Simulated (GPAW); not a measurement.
# Bands of BiBrO along high-symmetry lines

BiBrO in the tetragonal space group P4/nmm, a = 3.916 Å and c = 8.077 Å. These bands were calculated in GPAW with the LDA functional (a plane-wave cutoff of 600 eV). Dots are the computed points. Zero is the top of the valence band.

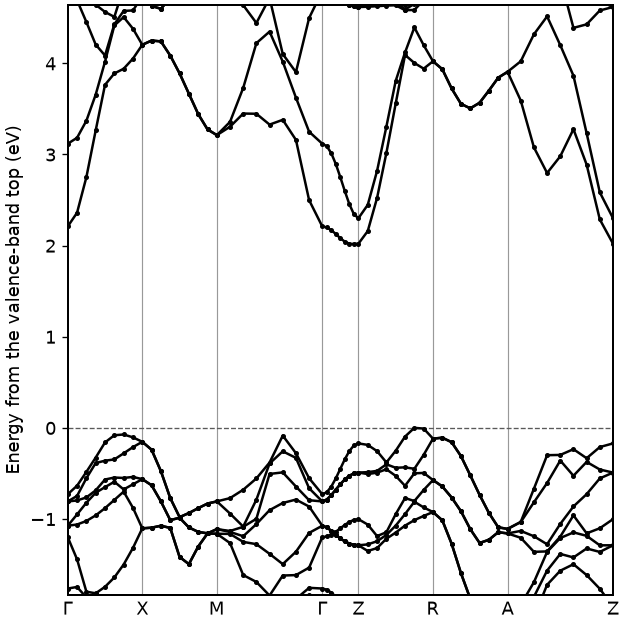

On the lines shown, the highest filled state is between R and Z (about 25 % of the way from R), the lowest empty one between Z and Γ (about 13 % of the way from Z). The gap between them is 2.02 eV and indirect; the smallest vertical gap is 2.19 eV, at Z. LDA as a rule gives too small a gap, so the measured one is probably larger. Spin–orbit coupling is left out; with Bi in the crystal it would split and shift some of these bands, gaps included.

| point | highest filled (eV) | lowest empty (eV) | difference (eV) |
| --- | --- | --- | --- |
| Γ | −0.73 | 2.21 | 2.94 |
| X | −0.15 | 4.20 | 4.36 |
| M | −0.81 | 3.21 | 4.02 |
| Z | −0.17 | 2.02 | 2.19 |
| R | −0.12 | 4.02 | 4.14 |
| A | −1.11 | 3.91 | 5.02 |

Measured cost of this study's runs, whether or not they are used above (GPAW, LDA, BiBrO, 6 atoms, cutoff 600 eV), all on 8 MPI ranks of Intel Xeon 6975P-C (Granite Rapids), shared host:

| run | k-mesh | wall time |
| --- | --- | --- |
| SCF | 6×6×4 | 10 s |
| bands | – | 17 s |

Each time is that of one step. Some steps read the files of earlier runs, which need not all be listed here.
